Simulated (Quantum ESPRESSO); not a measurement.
# Phonons of Sc

Sc, hexagonal, space group P6₃/mmc (No. 194), with a = 3.318 Å and c = 5.165 Å. The plot shows phonons computed with PBE in Quantum ESPRESSO from force constants that density-functional perturbation theory gave on 3 × 3 × 2 wavevectors (a plane-wave cutoff of 1061 eV and 9 × 9 × 6 k-points).

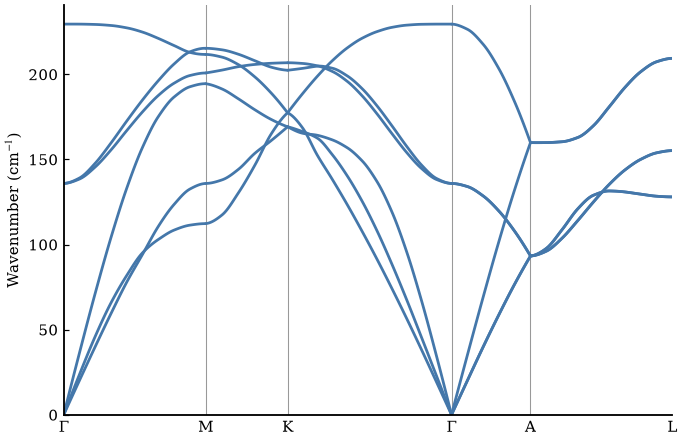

**How many atoms does the primitive cell hold, judging by the number of branches?** Two: there are 6 branches, three for each atom.

**Which of the acoustic branches coincide along a line from Γ?** Along Γ–A, for example, the two lowest branches coincide: they are the transverse acoustic pair, which reaches 93.3 cm⁻¹ at A.

**What do the slopes of the acoustic branches at Γ tell?** Next to Γ, towards M, the slopes of the three acoustic branches are 3.1, 3.7 and 5.6 km/s; these are the speeds of sound in that direction.

**What is the highest frequency on the path, in cm⁻¹ and in THz?** 230 cm⁻¹, which is 6.88 THz.

Measured cost of this study's runs, whether or not they are used above (PBE, Sc, 2 atoms, k-mesh 9×9×6, cutoff 1061.2 eV), all on 8 MPI ranks of Arm Neoverse V2, shared host:

| program | run | q-mesh | wall time |
| --- | --- | --- | --- |
| Quantum ESPRESSO's pw.x | SCF | – | 8.1 s |
| Quantum ESPRESSO's ph.x | phonons by linear response | 3×3×2 | 21 min |
| Quantum ESPRESSO's epw.x | Wannier functions and couplings on the coarse meshes | 3×3×2 | 14 min |

Each time is that of one step. Some steps read the files of earlier runs, which need not all be listed here.

[This study's Quantum ESPRESSO runs used version 7.5.]
